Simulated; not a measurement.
# PtS$_{2}$: single-point calculation

- system: PtS$_{2}$ (P-3m1, 3 atoms in the cell)
- method: DFT, PBEsol, plane waves, PAW, no spin polarisation

The structure derives from an entry of the Crystallography Open Database. Figures and captions count atoms from 1; the log counts them from 0 in places.

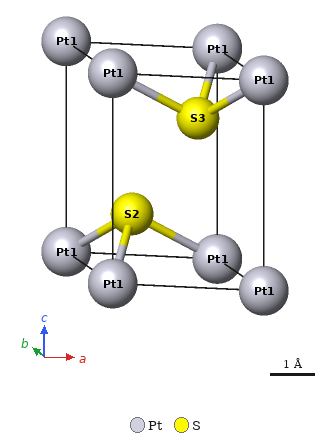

*The input geometry (ball-and-stick view of the cell of the calculation, seen slightly off an axis; atoms are numbered from 1 in the order of the input).*

### Input file
```yaml
crystal:
  lattice:
    - [3.569020772733, 1.36602565422e-10, 0.0]
    - [-1.784510386485, 3.090862655753, 0.0]
    - [0.0, 0.0, 4.9661541861]
  atoms:
    - { symbol: Pt, position: [0.0, 0.0, 0.0] }
    - { symbol: S, position: [0.3333333333333, 0.6666666666667, 0.2415551457] }
    - { symbol: S, position: [0.6666666666667, 0.3333333333333, 0.7584448543] }
basis:
  ecutwfc: 420
  ecutrho_ratio: 4
kpoints:
  mp_grid: { grid: [12, 12, 8], shift: [0.5, 0.5, 0.5] }
hamiltonian:
  xc: pbesol
scf:
  occupations: { method: gaussian, width: 0.05 }
output:
  forces: true
  stress: true
```

Hardware: 4 threads of Intel Xeon (Sapphire Rapids), 192 GiB of memory available, shared host.

Run as:
```bash
dft run input.yaml --threads 4 --pin off --max-ram 8192MiB --backend cpu --events-out ev --progress --plain --runs-dir out
```

### Output
```
Warning: crystal.symmetry: narrowed to the stabiliser of the k-point mesh — unitary ops 12 → 4; excluded 8 operations that carry a point of the 12×12×8 mesh (shift [0.5, 0.5, 0.5]) off the mesh (the run samples exactly the mesh kpoints.mp_grid names, as under crystal.symmetry.detect: false, and its converged state has the mesh's symmetry, not the crystal's; ε∞, the Born charges and the force constants of a linear response (`dielectric:` by the response, `phonons.method: dfpt`) are averaged over those of the crystal's operations that the state keeps within a tolerance, where `mesh_tensors`, `unaveraged_element` or `gamma_mean_max_change_ev_ang2` stands beside them; a row that `dielectric.field_direction` solves alone is averaged likewise, with nothing beside; a Γ-centred mesh of equal divisions is mapped onto itself by every operation and keeps the whole group, as does a half-shifted one under kpoints.further_shifts: images)
Engine: dft, x86_64-unknown-linux-gnu
Pseudopotentials: kind: paw
Pseudopotential: Pt, paw, valence charge 18, recommended cutoff 420 eV (normal), Pt.paw
Pseudopotential: S, paw, valence charge 6, recommended cutoff 420 eV (normal), S.paw
Functional definition: PBEsol
  exchange = pbesol_x
  correlation = pbesol_c
Crystal: 3 atoms, lattice volume = 54.783 Å³
Basis set: ecut = 420 eV, 1055 PW (Γ), exchange–correlation on 48×48×72 points (8 copies of the dense FFT grid, shifted against one another)
Bands: 19, of which v1, the nominal top of the filled ones, is band 15 counted from 1 (14 counted from 0)
Symmetry: 4 space group operations
k-points: 312 of 1152
Non-local potential: Pt, projectors of the file, l = 0: 3, l = 1: 2, l = 2: 2, l = 3: 1
Non-local potential: S, projectors of the file, l = 0: 2, l = 1: 2, l = 2: 2
PAW form: soft (Blöchl's): semilocal exchange-correlation on the pseudo side does not see the compensation charge
PAW frozen core: Pt, regenerated for the run's functional, and the local potential with it (the file was generated under x = pbe(κ = 0.804, μ = 0.2195149727645171), c = pbe(β = 0.06672455060314922))
PAW frozen core: S, regenerated for the run's functional, and the local potential with it (the file was generated under x = pbe(κ = 0.804, μ = 0.2195149727645171), c = pbe(β = 0.06672455060314922))
PAW one-centre angular grid: Pt, 590 points (default); XC on 64 Gauss nodes
PAW one-centre angular grid: S, 110 points (default); XC on 64 Gauss nodes
Initial density: superposition of atomic densities (neutral atoms: chi_scale 0, normalization atom), corrected by the library's trained network
Initial wavefunctions: pseudopotential atomic-orbital guess
Functional: x = pbesol(κ = 0.804, μ = 0.12345679012345678), c = pbesol(β = 0.046)
SCF iter   1: F=—  HF=-14154.881232 eV  |F-HF|=—  |Δ(HF+E_count)|=         —  Δρ=4.34e-3  dr2=1.32e-2  ethr=1.77e-3  ⟨swp⟩=5.2  Hψ=29098  notcnv=0
preconditioner: auto → Resta (q_TF=auto, 2.468 Å⁻¹)  ε∞=7.0  [insulator: Δε(μ)=0.460 eV  Ē_g=9.615 eV  σ=0.050 eV  W_gap=1.00  n_scr=20 (ndim 8)  ℏωp=23.5 eV  f_vac=0.014  D(μ)=0.00/eV (n_scr^D=0)  ε∞_Penn≈7.0]
SCF iter   2: F=—  HF=-14154.879486 eV  |F-HF|=—  |Δ(HF+E_count)|=   1.75e-3  Δρ=2.33e-3  dr2=2.94e-3  ethr=4.39e-5  ⟨swp⟩=1.4  Hψ=8954  notcnv=0
SCF iter   3: F=—  HF=-14154.879067 eV  |F-HF|=—  |Δ(HF+E_count)|=   4.19e-4  Δρ=8.46e-4  dr2=5.63e-4  ethr=9.80e-6  ⟨swp⟩=2.2  Hψ=8899  notcnv=0
SCF iter   4: F=—  HF=-14154.879005 eV  |F-HF|=—  |Δ(HF+E_count)|=   6.18e-5  Δρ=2.46e-4  dr2=2.72e-5  ethr=1.88e-6  ⟨swp⟩=2.7  Hψ=8977  notcnv=0
SCF iter   5: F=—  HF=-14154.879014 eV  |F-HF|=—  |Δ(HF+E_count)|=   9.10e-6  Δρ=5.43e-5  dr2=1.82e-6  ethr=9.07e-8  ⟨swp⟩=2.0  Hψ=8710  notcnv=0
SCF iter   6: F=—  HF=-14154.879015 eV  |F-HF|=—  |Δ(HF+E_count)|=   7.00e-7  Δρ=1.81e-5  dr2=1.47e-7  ethr=6.08e-9  ⟨swp⟩=2.0  Hψ=8483  notcnv=0
SCF iter   7: F=-14154.879015 eV  HF=-14154.879015 eV  |F-HF|=4.74e-9  |Δ(HF+E_count)|=   2.45e-7  Δρ=3.35e-6  dr2=9.80e-9  ethr=3.33e-10  ⟨swp⟩=4.0  Hψ=19962  notcnv=0
SCF 1 converged in 7 iterations: F = -14154.879015 eV  dr2 = 9.80e-9
  greatest PAW one-centre occupation: 1.000 electrons in one spin orbital (limit 2), on the Pt atom at site 0 (counted from 0), in its partial waves of l = 0
```

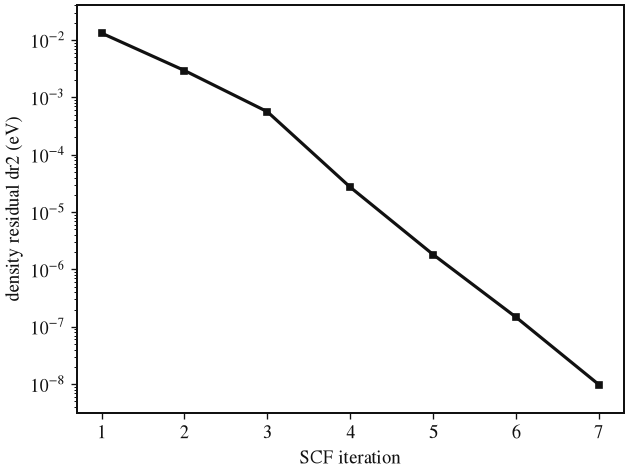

*Convergence of the self-consistent field: density residual dr2 against the SCF iteration.*

The residual falls at every step.

```
SCF converged after 7 iterations
Free energy (F): -14154.879015 eV
Harris-Foulkes:  -14154.879015 eV  (|F-HF|=4.74e-9)
Internal energy: -14154.879015 eV  (E = F + TS)
E sigma→0 (E₀):  -14154.879015 eV
Fermi energy:    11.198788 eV
--- Per-component energies (eV) ---
  E_band       = -319.300180
  E_kinetic    = 850.147450
  E_local      = -3022.036220  (includes V_loc(G=0)·N_el)
  E_nonlocal   = 258.782792
  E_hartree    = 1185.681423
  E_xc         = -452.537744
  E_vxc        = -477.138228  (∫ρ·V_xc dr)
  E_paw        = -10484.021421  (= ΣΔE_a)
  E_vpaw       = -300.421233  (= ΣTr[D̂ρ^β])
  E_aug_tail   = 0.000184  (compensation charges beyond the density's cutoff)
  E_ewald      = -2491.306360
  E_core_change = 0.410880  (= ΣΔE_core)
  E_smearing   = -0.000000  (= −TS)
  E_closure    = 0.000000  (closes the sum)
  Σ components = -14154.879015   (vs F -14154.879015, Δ=0.00e0)
--- Forces (eV/Å), atoms counted from 1 ---
  atom   1  Pt     0.00000000    -0.00000000     0.00000000
  atom   2  S     -0.00004439     0.00002563     0.00119988
  atom   3  S      0.00004439    -0.00002563    -0.00119988
  max |Σ_I F_I| component: 0.00e0 eV/Å
--- Stress (GPa, compression-positive) ---
       -0.620621      -0.000023      -0.000280
       -0.000023      -0.620648       0.000162
       -0.000280       0.000162      -0.499845
  P = ⅓ Tr σ = -0.5804 GPa (-5.804 kbar)
```

### Results in brief

| quantity | value |
| --- | --- |
| outcome | converged |
| space group (tolerance 0.01 Å) | P-3m1 (164) |
| electrons treated | 30 |
| free energy | −14154.8790 eV |
| Fermi energy | 11.199 eV |
| pressure | −0.58 GPa |
| largest force (length of the vector) | 0.001 eV/Å |
| wall time | 4.7 s (CPU time 16 s) |
| peak memory | 0.56 GiB |

### Notes

Settings chosen away from the usual ones: kpoints.mp_grid.shift = [0.5, 0.5, 0.5]. The program warns: the k-point mesh lowers the symmetry that the run can use. Spin–orbit coupling is left out, which matters for Pt.
